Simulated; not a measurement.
**Ni (fcc): electronic structure**

Aim: bands, density of states, charges and moments of Ni (fcc) at its relaxed cell. The run doesn't test whether this is the element's stable form.

Method: DFT PBEsol, scalar-relativistic, plane waves, PAW.

**The experiment to reproduce.**

“Multiple origins of extra electron diffractions in fcc metals”, 2023, arxiv:2311.10326 quotes, for a bulk crystal of Ni at 300 K: lattice constant a 3.524 Å.

How close the calculation comes is told below.

### 1 The starting structure

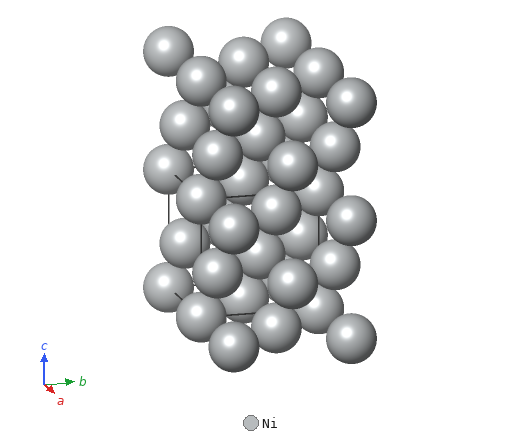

Start, viewed slightly off an axis; nickel light grey. 2×1×2 cells are drawn. Atoms on the faces are drawn again on the opposite ones. The cell drawn here is the conventional one.

As a file:

```
Ni
1.0
     0.00000    1.73157    1.73157
     1.73157    0.00000    1.73157
     1.73157    1.73157    0.00000
Ni
1
Direct
  0.00000 0.00000 0.00000
```

Starting moments: Ni 0.74 μB.

### 2 The electronic structure

Contents of input.yaml:

```yaml
crystal:
  lattice:
    - [0.0, 1.7315663749, 1.7315663749]
    - [1.7315663749, 0.0, 1.7315663749]
    - [1.7315663749, 1.7315663749, 0.0]
  atoms:
    - { symbol: Ni, position: [0.0, 0.0, 0.0], spin: 0.74 }
basis:
  ecutwfc: 420
  ecutrho_ratio: 4
kpoints:
  mp_grid: { grid: [20, 20, 20] }
  band_path:
    path:
      - [[0.0, 0.0, 0.0], [0.5, 0.0, 0.5], [0.625, 0.25, 0.625]]
      - [[0.375, 0.375, 0.75], [0.0, 0.0, 0.0], [0.5, 0.5, 0.5], [0.5, 0.25, 0.75], [0.5, 0.0, 0.5]]
    npoints: 14
hamiltonian:
  xc: pbesol
scf:
  occupations: { method: gaussian, width: 0.05 }
  lower_state_search: "off"
output:
  forces: true
  stress: true
  eigenvalues: true
  populations: true
  dos: { projected: true, de: 0.02, nscf_kmesh: { grid: [30, 30, 30] } }
  bader: true
magnetization:
  spin_polarized: true
checkpoint:
  read: start.run
  write: ck
  compress: false
  write_wavefunctions: false
  write_every: 100000
```

start.run is the folder with the converged state of an earlier run on this cell.

Output (excerpt; [...] marks lines left out):

```text
Warning: checkpoint.read: spin seed differs: saved ac7e5bef7687…, current 12b6abbf1ca4…; the loaded state replaces the seed-built initial guess (but the starting_ns of a DFT+U solve that opens without the state's occupation matrices), so the run may converge into the producing seed's [...]
Warning: RAYON_NUM_THREADS=4 ignored (pool sized by the plan → 4); use --threads N
[...]
Pseudopotentials: kind: paw
Pseudopotential: Ni, paw, valence charge 18, recommended cutoff 420 eV (normal), Ni.paw
Functional definition: PBEsol
[...]
Crystal: 1 atoms, lattice volume = 10.384 Å³
Basis set: ecut = 420 eV, 181 PW (Γ), exchange–correlation on 36×36×36 points (8 copies of the dense FFT grid, shifted against one another)
Bands: 14, of which v1, the nominal top of the filled ones, is band 9 counted from 1 (8 counted from 0)
Symmetry: 48 space group operations
Space group: Fm-3m (ITA 225), of the structure as read, at distance tolerance 2.2e-5 Å
Magnetic group: BNS 225.116 (UNI 1618), of the structure as read, at distance tolerance 2.2e-5 Å
k-points: 256 of 8000
[...]
Stability of the state it starts from, as read at its close in the collinear treatment: not read negative (Ritz values of 1 − χ₀K, real part plus size of imaginary part, from 0.65 to 0.87, by its mixing steps under the symmetry group of the SCF that read it); its run was given moments
Starting moments: Σ|m| = 0.74 μB on 1 of 1 site; this step starts from the density that it was given
[...]
SCF iter   1: F=—  HF=-5804.974976 eV  |F-HF|=—  |Δ(HF+E_count)|=         —  Δρ=7.50e-7 (↑4.67e-7 ↓7.50e-7)  dr2=7.31e-11  dr2_m=2.09e-12  M=0.637 μB ∫|m|=0.716 μB  β_m=0.30  ethr=1.29e-7  ⟨swp⟩=2.6  Hψ=53927  notcnv=0
[...]
SCF iter   2: F=-5804.974976 eV  HF=-5804.974976 eV  |F-HF|=1.47e-10  |Δ(HF+E_count)|=   1.89e-8  Δρ=7.37e-7 (↑6.97e-7 ↓7.37e-7)  dr2=1.06e-10  dr2_m=2.57e-13  M=0.637 μB ∫|m|=0.716 μB  ethr=1.00e-12  ⟨swp⟩=5.5  Hψ=29015  notcnv=0
[...]
NSCF: frozen V_eff on 86 k-points
NSCF: frozen V_eff on 752 k-points
SCF converged after 2 iterations
Magnetization: 0.6368 μB (9.3184 up, 8.6816 down)
Absolute magnetization: 0.7168 μB (∫|ρ↑−ρ↓|, with the PAW one-centre terms)
Spin contamination: 0.0057 ħ² per cell (⟨S²⟩ above its minimum at these occupations)
Per-site moments (μB) at R_I (Å): [(0.6712686491155611, 1.0101319187572781)]
Free energy (F): -5804.974976 eV
[...]
E sigma→0 (E₀):  -5804.973944 eV
Entropy (-TS):   -0.002064 eV (-2.064 meV/atom)
Fermi energy:    19.096457 eV
[...]
--- Forces (eV/Å), atoms counted from 1 ---
  atom   1  Ni     0.00000000    -0.00000000     0.00000000
[...]
--- Stress (GPa, compression-positive) ---
       -0.040865       0.000000      -0.000000
       -0.000000      -0.040865      -0.000000
       -0.000000      -0.000000      -0.040865
  P = ⅓ Tr σ = -0.0409 GPa (-0.409 kbar)
--- Band table (eV; the first three rows and the last of 512) ---
  k-point 0 ↑: bands = ["-84.3651", "-44.7421", "-44.7421", "-44.7421", "9.5835", "16.5014", "16.5014", "16.5014", "17.7675", "17.7675", "42.9111", "47.2348", "47.2348", "47.2348"]
[...]
--- Löwdin populations: 1 site ---
  site symbol       q [e]    m [muB]
     0     Ni     17.7763     0.6646
  spilling = 0.012430 (of n_electrons = 18.000000)
--- Bader charges: 1 site ---
  site symbol  charge [e]  shift [e]    m [muB]
     0     Ni      0.0000     0.0000     0.6368
  estimated error of the sums over rays = 1.6e-7 e
```

It took 7.8 s on 4 threads of an Arm CPU, shared host; peak memory 0.4 GiB.

This gives: volume 10.384 Å³/atom, pressure -0.04 GPa, no gap, moments in the atoms' spheres Ni 0.67 μB.

From the band file, the three levels under and over the Fermi level at the path's corners (eV, zero at the Fermi level):

```csv
point,filled,empty
Γ ↑,-2.60 -1.33 -1.33,
X ↑,-0.56 -0.45 -0.45,2.31
U ↑,-2.27 -1.16 -0.73,5.81
K ↑,-2.27 -1.16 -0.73,5.81
L ↑,-0.60 -0.60 -0.54,5.91
W ↑,-3.31 -1.41 -0.45,
Γ ↓,-1.85 -0.70 -0.70,
X ↓,-4.66 -3.91,0.10 0.40 0.40
U ↓,-3.47 -1.67 -0.54,0.11 6.05
K ↓,-3.47 -1.67 -0.54,0.11 6.05
L ↓,-1.95 -1.95 -0.57,0.17 0.17 6.35
W ↓,-2.71 -2.71 -0.81,0.40
```

Empty levels over 7.0 eV, where the set of bands solved is no longer complete, are left out.

Where fewer filled levels are listed, no further ones lie within 9 eV under the Fermi level in the band file.

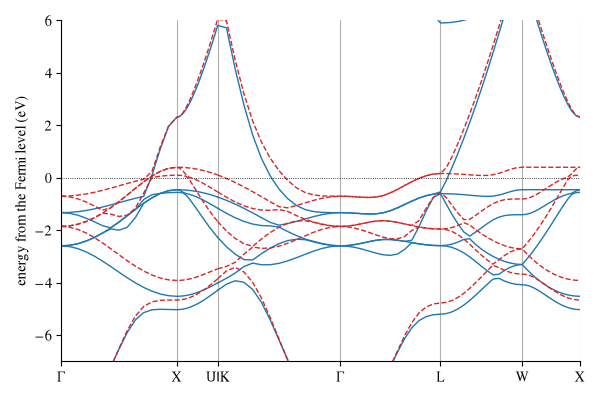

Bands along the path; spin up solid blue, spin down dashed red. Levels are joined in order of energy over 14 intervals a leg, so crossings can look like kinks. Deeper bands lie below the window.

States per cell in windows of 1 eV (zero at the Fermi level), total and by projection:

```csv
from,to,up,down,Ni 3d,Ni 4s
-7,-6,0.08,0.08,0.02,0.14
-6,-5,0.18,0.12,0.11,0.19
-5,-4,0.66,0.38,0.81,0.22
-4,-3,0.86,0.72,1.47,0.06
-3,-2,1.29,0.95,2.10,0.06
-2,-1,1.12,1.14,2.15,0.05
-1,0,1.02,1.12,2.08,0.04
0,1,0.16,0.76,0.81,0.08
1,2,0.14,0.16,0.14,0.10
2,3,0.13,0.14,0.08,0.09
3,4,0.11,0.12,0.05,0.07
4,5,0.09,0.10,0.03,0.04
5,6,0.06,0.07,0.01,0.02
```

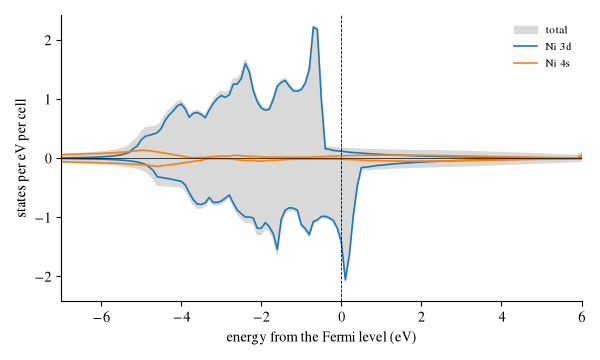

Total and projected density of states, spin up above the axis and spin down below, in bins of 0.1 eV; the range shown is -7 to 6 eV.

The projection uses the shells of the potentials' files: it has no valence p orbitals on Ni, so such weight is missing from the shares.

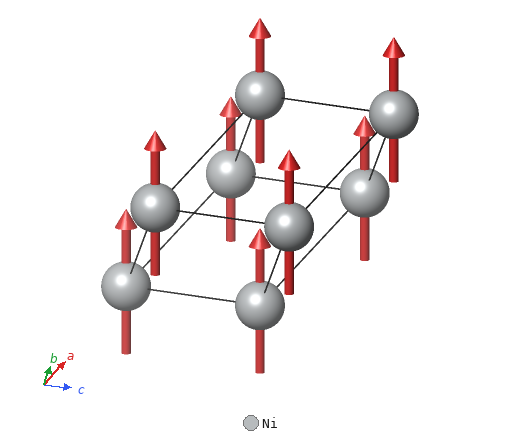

Spin moments on the atoms; the longest arrow is 0.67 μB, and the direction is arbitrary without spin–orbit coupling.

### 3 Outcome

| quantity | value |
| --- | --- |
| pressure | -0.04 GPa |
| gap | none (metal) |
| states at the Fermi level | about 2 per eV per cell |
| spin moments in spheres | Ni 0.67 μB |

In words: Only this one magnetic order is considered here. Bands cross the Fermi level, so it is a metal at this level. A measured lattice constant a of Ni is 3.524 Å (300 K; quoted in “Multiple origins of extra electron diffractions in fcc metals”, 2023, arxiv:2311.10326); the calculated 3.463 Å misses it by -1.7 %. The calculation is for 0 K without zero-point motion.
